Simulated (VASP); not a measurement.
# Band structure of WSi₂

WSi₂, tetragonal, space group I4/mmm (No. 139); a = 3.214 Å and c = 7.830 Å. The plot shows bands taken from a PBEsol calculation with spin–orbit coupling by VASP (9 × 9 × 9 k-points). Zero is the Fermi level.

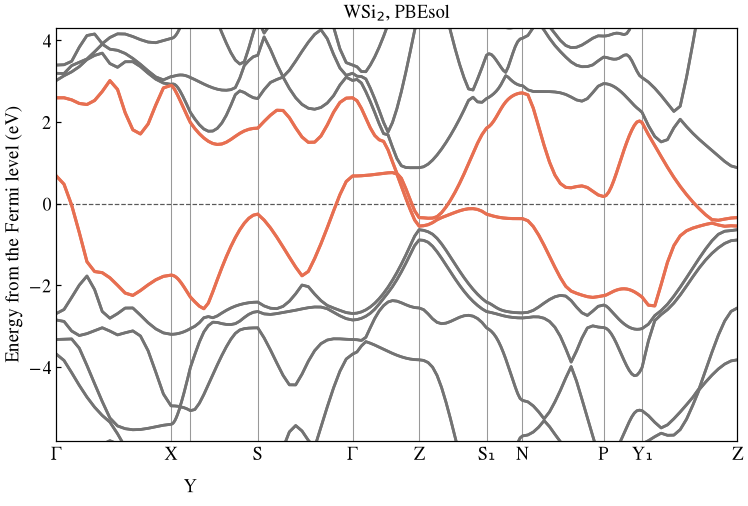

Two bands cross the Fermi level on these lines, each for both spins, so there is no gap. The lowest of them runs from −2.57 eV between Y and S (about 20 % of the way from Y) to 0.76 eV between Z and Γ (about 40 % of the way from Z). Another, higher up, runs from −0.40 eV between Z and Y₁ (about 20 % of the way from Z) to 3.02 eV between Γ and X (about 47 % of the way from Γ).

Cost of the run (VASP, SCF and bands, PBEsol, spin-orbit, Si2W, 3 atoms, k-mesh 9×9×9, cutoff 400 eV): 62 s of wall time on 4 MPI ranks of AMD EPYC 7R43 (Zen 3), shared host.
